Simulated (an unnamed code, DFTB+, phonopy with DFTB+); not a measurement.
# SrO (P6_3/mmc): cheap methods against DFT phonons

Wanted: phonons of SrO (P6_3/mmc) from tight binding beside DFT, with their cost.

Program: the unnamed code. Level of theory: DFT LDA, scalar-relativistic, plane waves, PAW (first level). Results are calculated unless marked as measured.

**1. Starting point**

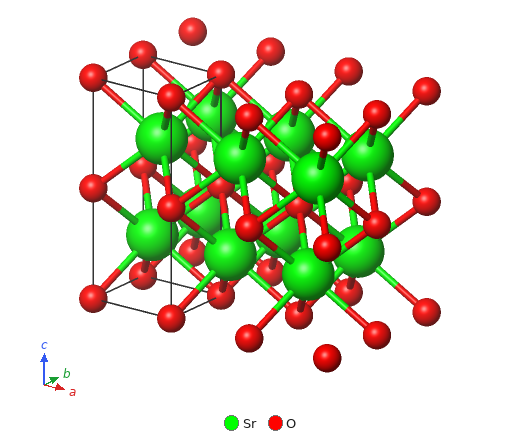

The starting structure, seen slightly off an axis (strontium green, oxygen red). 3×2×1 cells are drawn. Bonds to atoms that aren't drawn are left out. Some periodic images of atoms are drawn too.

**2. A probe with smearing**

A cheap run with smearing and empty bands tells whether the crystal has a gap, which sets the smearing width and the k meshes later on.

File input.yaml:

```yaml
crystal:
  lattice:
    - [3.55328809, 0.0, 0.0]
    - [-1.77664405, 3.07723775, 0.0]
    - [0.0, 0.0, 6.21730398]
  atoms:
    - { symbol: Sr, position: [0.33333333, 0.66666667, 0.25] }
    - { symbol: Sr, position: [0.66666667, 0.33333333, 0.75] }
    - { symbol: O, position: [0.0, 0.0, 0.0] }
    - { symbol: O, position: [0.0, 0.0, 0.5] }
kpoints:
  mp_grid: { grid: [6, 6, 4] }
hamiltonian:
  xc: lda
scf:
  occupations: { method: gaussian, width: 0.1 }
output:
  forces: true
  stress: true
  eigenvalues: true
```

On the command line:

```console
dft run input.yaml --threads 2 --pin off --max-ram 5120MiB --backend cpu --events-out ev --progress --plain --runs-dir out
```

Numbers of over 12 decimals in the logs are rounded to 6 here.

The program printed:

```text
Engine: dft, x86_64-unknown-linux-gnu
Pseudopotentials: kind: paw
Pseudopotential: Sr, paw, valence charge 10, recommended cutoff 420 eV (normal), Sr.paw
Pseudopotential: O, paw, valence charge 6, recommended cutoff 420 eV (normal), O.paw
Functional definition: SPW92
  exchange = slater_x
  correlation = pw_c
Crystal: 4 atoms, lattice volume = 67.982 Å³
Basis set: ecut = 420 eV, 1299 PW (Γ)
Bands: 20, of which v1, the nominal top of the filled ones, is band 16 counted from 1 (15 counted from 0)
Symmetry: 24 space group operations
Space group: P63/mmc (ITA 194), of the structure as read, at distance tolerance 4.1e-5 Å
k-points: 21 of 144
Non-local potential: Sr, projectors of the file, l = 0: 3, l = 1: 2, l = 2: 2
Non-local potential: O, projectors of the file, l = 0: 2, l = 1: 2, l = 2: 1
PAW form: soft (Blöchl's): semilocal exchange-correlation on the pseudo side does not see the compensation charge
[...]
E_smearing   = -0.000000  (= −TS)
  E_closure    = 0.000000  (closes the sum)
  Σ components = -8005.275293   (vs F -8005.275293, Δ=0.00e0)
--- Forces (eV/Å), atoms counted from 1 ---
  atom   1  Sr     0.00000000     0.00000000     0.00000000
  atom   2  Sr    -0.00000000     0.00000000     0.00000000
  atom   3  O     -0.00000000     0.00000000     0.00000000
  atom   4  O     -0.00000000    -0.00000000     0.00000000
  max |Σ_I F_I| component: 4.63e-18 eV/Å
--- Stress (GPa, compression-positive) ---
       -5.315405       0.000000       0.000000
        0.000000      -5.315405       0.000000
        0.000000       0.000000      -6.251117
  P = ⅓ Tr σ = -5.6273 GPa (-56.273 kbar)
--- Band table (eV; the first three rows and the last of 21) ---
  k-point 0: bands = [... 12 lower, 7.0444, 7.2851, 7.2851, 8.0697, 10.9380, 12.9370, 13.1156, 14.2106]
  k-point 1: bands = [... 12 lower, 7.0659, 7.2349, 7.2349, 7.4596, 11.5208, 12.9343, 13.3573, 14.4950]
  k-point 2: bands = [... 12 lower, 7.1361, 7.1361, 7.1361, 7.1361, 12.5615, 12.5615, 13.9378, 13.9378]
  k-point 20: bands = [... 12 lower, 6.9425, 6.9425, 7.3859, 7.3859, 12.9561, 12.9561, 14.7283, 14.7283]
[key lines of the parts left out:]
SCF converged after 6 iterations
Free energy (F): -8005.275293 eV
Fermi energy:    9.503878 eV
```

The job ended after 0.5 s (2 threads of Intel Xeon Platinum 8488C (Sapphire Rapids), shared host; peak memory 0.36 GiB; 0.84 s of CPU time).

Numbers from this step:

```
pressure          : -5.627 GPa
gap on the k-mesh : 2.868 eV
volume per atom   : 17.00 Å³
```

A gap of 2.9 eV opens on this mesh, so the crystal is taken as an insulator; the start stands at -5.6 GPa.

**3. Relaxing the cell and atoms**

Harmonic phonons need atoms free of forces, and the cell at zero pressure is wanted, so the reference level first brings cell and atoms to rest.

input.yaml, the sections that differ from step 2:

```yaml
scf:
  occupations: { method: gaussian, width: 0.02 }
output:
  forces: true
  stress: true
  eigenvalues: true
  write_density: true
  write_potential: true
  elf: true
  volumetric_format: npy
relax:
  adjacent_minimum: "off"
  f_tol: 0.005
  max_steps: 80
  cell: { stress_tol: 0.05 }
# crystal, kpoints, hamiltonian: as in step 2
```

The program printed:

```text
[...]
Crystal: 4 atoms, lattice volume = 67.982 Å³
Basis set: ecut = 420 eV, 1299 PW (Γ)
Bands: 20, of which v1, the nominal top of the filled ones, is band 16 counted from 1 (15 counted from 0)
Symmetry: 24 space group operations
[...]
k-points: 21 of 144
[...]
SCF iter   1: F=—  HF=-8005.306633 eV  |F-HF|=—  |Δ(HF+E_count)|=         —  Δρ=1.45e-2  dr2=1.45e-1  ethr=1.77e-3  ⟨swp⟩=9.4  Hψ=2785  notcnv=0
[...]
SCF iter   6: F=-8005.275293 eV  HF=-8005.275293 eV  |F-HF|=4.69e-9  |Δ(HF+E_count)|=   7.06e-7  Δρ=9.99e-6  dr2=4.20e-8  ethr=3.13e-10  ⟨swp⟩=9.0  Hψ=3379  notcnv=0
SCF 1 converged in 6 iterations: F = -8005.275293 eV  dr2 = 4.20e-8
[...]
relax step   1: F+E_penalty+E_count = -8005.27529271 eV  Δ(F+E_penalty+E_count) = +0.000e0 eV  max|allowed force component| = 9.252e-18 eV/Å  Δτ_max = 0.0000 Å  P = -5.627 GPa  Ω = 67.982 Å³  (6 SCF iters, dr2 threshold 1.00e-7 eV, accepted)
[...]
relax step   2: F+E_penalty+E_count = -8005.27170582 eV  Δ(F+E_penalty+E_count) = +3.587e-3 eV  max|allowed force component| = 3.469e-17 eV/Å  Δτ_max = 0.0000 Å  P = +8.302 GPa  Ω = 59.641 Å³  energy of the carried Pulay correction = +2.787e-2 eV  (6 SCF iters, dr2 threshold 4.00e-7 eV, rejected (line search))
[...]
relax step   4: F+E_penalty+E_count = -8005.35445386 eV  Δ(F+E_penalty+E_count) = +5.759e-3 eV  max|allowed force component| = 1.619e-17 eV/Å  Δτ_max = 0.0000 Å  P = +0.454 GPa  Ω = 63.756 Å³  energy of the carried Pulay correction = +1.375e-2 eV  (5 SCF iters, dr2 threshold 4.00e-7 eV, rejected (line search))
[...]
relax step   6: F+E_penalty+E_count = -8005.36374490 eV  Δ(F+E_penalty+E_count) = -1.830e-5 eV  max|allowed force component| = 2.544e-17 eV/Å  Δτ_max = 0.0000 Å  P = +0.000 GPa  Ω = 63.908 Å³  energy of the carried Pulay correction = +1.316e-2 eV  (4 SCF iters, dr2 threshold 8.37e-9 eV, accepted)
[...]
relax step   8: F+E_penalty+E_count = -8005.35461642 eV  Δ(F+E_penalty+E_count) = -6.337e-4 eV  max|allowed force component| = 1.735e-17 eV/Å  Δτ_max = 0.0000 Å  P = -0.007 GPa  Ω = 63.754 Å³  energy of the carried Pulay correction = +5.076e-4 eV  (4 SCF iters, dr2 threshold 1.71e-7 eV, accepted)
[...]
relax step   9: F+E_penalty+E_count = -8005.35400074 eV  Δ(F+E_penalty+E_count) = +6.157e-4 eV  max|allowed force component| = 2.082e-17 eV/Å  Δτ_max = 0.0000 Å  P = -0.015 GPa  Ω = 63.754 Å³  stress off target by 1.57e-2 GPa  SCF on the basis re-selected at this cell (its energy is not comparable with the rows above)  (6 SCF iters)
[...]
SCF converged after 6 iterations
Free energy (F): -8005.354001 eV
[...]
Internal energy: -8005.354001 eV  (E = F + TS)
E sigma→0 (E₀):  -8005.354001 eV
Fermi energy:    10.310763 eV
[...]
--- Stress (GPa, compression-positive) ---
       -0.015743       0.000000      -0.000000
       -0.000000      -0.015743      -0.000000
       -0.000000      -0.000000      -0.014615
  P = ⅓ Tr σ = -0.0154 GPa (-0.154 kbar)
--- Band table (eV; the first three rows and the last of 21) ---
  k-point 0: bands = [... 12 lower, 7.7098, 7.9525, 7.9525, 8.8420, 12.0798, 13.8590, 13.9375, 15.1198]
  k-point 1: bands = [... 12 lower, 7.7299, 7.9005, 7.9005, 8.2088, 12.6617, 13.8843, 14.2218, 15.4319]
  k-point 2: bands = [... 12 lower, 7.7985, 7.7985, 7.7985, 7.7985, 13.6417, 13.6417, 14.9615, 14.9615]
  k-point 20: bands = [... 12 lower, 7.6392, 7.6392, 8.2087, 8.2087, 13.9056, 13.9056, 15.7107, 15.7107]
--- Relaxed structure (7 steps of the walk, 5 accepted, 2 SCFs on fresh bases) ---
  F+E_penalty+E_count = -8005.35400074 eV   max|allowed force component| = 2.082e-17 eV/Å   (the final SCF, on the basis selected at the relaxed cell)
  cell:  # Å, volume = 63.7540 Å³
    - [3.477852, 2.8254661165759415e-9, 0.0]
    - [-1.738926, 3.011908, 0.0]
    - [0.0, 0.0, 6.086318]
  atoms:
    - { symbol: Sr, position: [0.333333, 0.666667, 0.250000] }
    - { symbol: Sr, position: [0.666667, 0.333333, 0.750000] }
    - { symbol: O, position: [0, 0, 0.0] }
    - { symbol: O, position: [0, 0, 0.500000] }
```

Elapsed: 4.3 s, on 2 threads; peak memory 0.4 GiB; 7.8 s of CPU time.

Step by step:

```tsv
step	energy less that of the first step (eV)	largest force component (eV/Å)	pressure (GPa)	volume (Å³)
1	0.0000	0.0000	-5.63	67.98
2	0.0036	0.0000	8.30	59.64
3	-0.0849	0.0000	-0.61	64.23
4	-0.0792	0.0000	0.45	63.76
5	-0.0884	0.0000	-0.01	63.91
6	-0.0885	0.0000	0.00	63.91
7*	-0.0787	0.0000	-0.25	63.91
8	-0.0793	0.0000	-0.01	63.75
9*	-0.0787	0.0000	-0.02	63.75
```

Relaxation steps marked * repeat the geometry before them on a plane-wave basis chosen anew for their cell, so energy and pressure can jump there. Relaxation steps 2, 4 were tried and not accepted.

The run keeps the 24 symmetry operations that it works with, so distortions that break them were not tested.

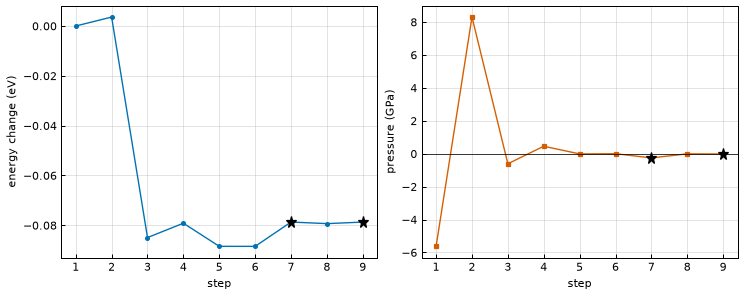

Energy and pressure along the relaxation. Stars mark steps on a basis chosen anew.

```tsv
conventional cell, symmetrised	before	after	change
a (Å)	3.553	3.478	-2.1 %
b (Å)	3.553	3.478	-2.1 %
c (Å)	6.217	6.086	-2.1 %
volume (Å³/atom)	17.00	15.94	-6.2 %
```

The relaxed structure:

```cif
data_structure
_symmetry_space_group_name_H-M 'P 1'
_symmetry_Int_Tables_number 1
_cell_length_a 3.4779
_cell_length_b 3.4779
_cell_length_c 6.0863
_cell_angle_alpha 90.000
_cell_angle_beta 90.000
_cell_angle_gamma 120.000
_cell_volume 63.75
loop_
_atom_site_label
_atom_site_type_symbol
_atom_site_fract_x
_atom_site_fract_y
_atom_site_fract_z
_atom_site_occupancy
Sr1 Sr 0.33333 0.66667 0.25000 1
Sr2 Sr 0.66667 0.33333 0.75000 1
O3 O 0.00000 0.00000 0.00000 1
O4 O 0.00000 0.00000 0.50000 1
```

Numbers from this step:

```
pressure          : -0.01537 GPa
gap on the k-mesh : 2.938 eV
volume per atom   : 15.94 Å³
```

**4. Tight relaxation**

Linear response wants forces and stress near zero, so the relaxation is tightened. Mesh or smearing change with it, which can move the cell a little.

File input.yaml:

```yaml
crystal:
  lattice:
    - [3.4778523385, 2.8e-09, 0.0]
    - [-1.7389261717, 3.0119084743, 0.0]
    - [0.0, 0.0, 6.0863176599]
  atoms:
    - { symbol: Sr, position: [0.3333333333, 0.6666666667, 0.25] }
    - { symbol: Sr, position: [0.6666666667, 0.3333333333, 0.75] }
    - { symbol: O, position: [0.0, 0.0, 0.0] }
    - { symbol: O, position: [0.0, 0.0, 0.5] }
kpoints:
  mp_grid: { grid: [6, 6, 4] }
hamiltonian:
  xc: lda
scf:
  occupations: { method: fixed }
output:
  forces: true
  stress: true
  eigenvalues: true
relax:
  adjacent_minimum: "off"
  f_tol: 0.001
  max_steps: 60
  cell: { stress_tol: 0.01 }
```

The program printed:

```text
[...]
Crystal: 4 atoms, lattice volume = 63.754 Å³
Basis set: ecut = 420 eV, 1275 PW (Γ)
Bands: 20, of which v1, the nominal top of the filled ones, is band 16 counted from 1 (15 counted from 0)
Symmetry: 24 space group operations
[...]
k-points: 21 of 144
[...]
SCF iter   1: F=—  HF=-8005.383735 eV  |F-HF|=—  |Δ(HF+E_count)|=         —  Δρ=1.46e-2  dr2=1.35e-1  ethr=1.77e-3  ⟨swp⟩=6.1  Hψ=2273  notcnv=0  defer=20
[...]
SCF iter   6: F=-8005.354001 eV  HF=-8005.354001 eV  |F-HF|=1.64e-8  |Δ(HF+E_count)|=   7.53e-7  Δρ=8.35e-6  dr2=3.04e-8  ethr=3.13e-10  ⟨swp⟩=8.0  Hψ=2896  notcnv=0
SCF 1 converged in 6 iterations: F = -8005.354001 eV  dr2 = 3.04e-8
[...]
relax step   1: F+E_penalty+E_count = -8005.35400074 eV  Δ(F+E_penalty+E_count) = +0.000e0 eV  max|allowed force component| = 2.660e-17 eV/Å  Δτ_max = 0.0000 Å  P = -0.016 GPa  Ω = 63.754 Å³  (6 SCF iters, dr2 threshold 1.00e-7 eV, accepted)
[...]
relax step   2: F+E_penalty+E_count = -8005.35406162 eV  Δ(F+E_penalty+E_count) = -6.088e-5 eV  max|allowed force component| = 5.551e-17 eV/Å  Δτ_max = 0.0000 Å  P = +0.014 GPa  Ω = 63.736 Å³  energy of the carried Pulay correction = +6.086e-5 eV  (4 SCF iters, dr2 threshold 6.36e-10 eV, accepted)
[...]
relax step   4: F+E_penalty+E_count = -8005.35400929 eV  Δ(F+E_penalty+E_count) = +2.392e-5 eV  max|allowed force component| = 7.633e-17 eV/Å  Δτ_max = 0.0000 Å  P = -0.000 GPa  Ω = 63.744 Å³  stress off target by 2.45e-3 GPa  SCF on the basis re-selected at this cell (its energy is not comparable with the rows above)  (5 SCF iters)
[...]
SCF converged after 5 iterations
Free energy (F): -8005.354009 eV
[...]
Internal energy: -8005.354009 eV  (E = F + TS)
E sigma→0 (E₀):  -8005.354009 eV
Fermi energy:    8.843920 eV
[...]
--- Stress (GPa, compression-positive) ---
       -0.001336      -0.000000      -0.000000
       -0.000000      -0.001336       0.000000
       -0.000000       0.000000       0.002448
  P = ⅓ Tr σ = -0.0001 GPa (-0.001 kbar)
--- Band table (eV; the first three rows and the last of 21) ---
  k-point 0: bands = [... 12 lower, 7.7114, 7.9542, 7.9542, 8.8439, 12.0826, 13.8613, 13.9394, 15.1220]
  k-point 1: bands = [... 12 lower, 7.7315, 7.9021, 7.9021, 8.2107, 12.6645, 13.8866, 14.2239, 15.4342]
  k-point 2: bands = [... 12 lower, 7.8001, 7.8001, 7.8001, 7.8001, 13.6443, 13.6443, 14.9640, 14.9640]
  k-point 20: bands = [... 12 lower, 7.6409, 7.6409, 8.2107, 8.2107, 13.9079, 13.9079, 15.7130, 15.7130]
--- Relaxed structure (3 steps of the walk, 3 accepted, 1 SCFs on fresh bases) ---
[...]
cell:  # Å, volume = 63.7444 Å³
    - [3.477678, 2.8143672149114612e-9, 0]
    - [-1.738839, 3.011758, 0]
    - [0, 0, 6.086010]
  atoms:
    - { symbol: Sr, position: [0.333333, 0.666667, 0.25] }
    - { symbol: Sr, position: [0.666667, 0.333333, 0.750000] }
    - { symbol: O, position: [0, 0, 0] }
    - { symbol: O, position: [0, 0, 0.5] }
```

Run time: 2.6 s. Hardware: 2 threads; peak memory 0.37 GiB; 4 s of CPU time.

Little changed from the start: no atom moved by 0.005 Å and no cell edge by 0.1 %.

Numbers from this step:

```yaml
pressure: -7.42e-5 GPa
```

The pressure is down to 7.4e-5 GPa, small enough for phonons.

(Part 1 of 3 ends here.)

[Host names and launcher messages were left out of these logs when they were recorded.]

[Logs are printed without paths, hosts, clocks, repeated set-up lines and the standing remarks that a program may print on its own settings, such as how far it seeks lower states.]

[Hosts, paths, dates, database ids (printed as entryN), source tags and the programs' standing remarks are cut or masked in the printed files.]
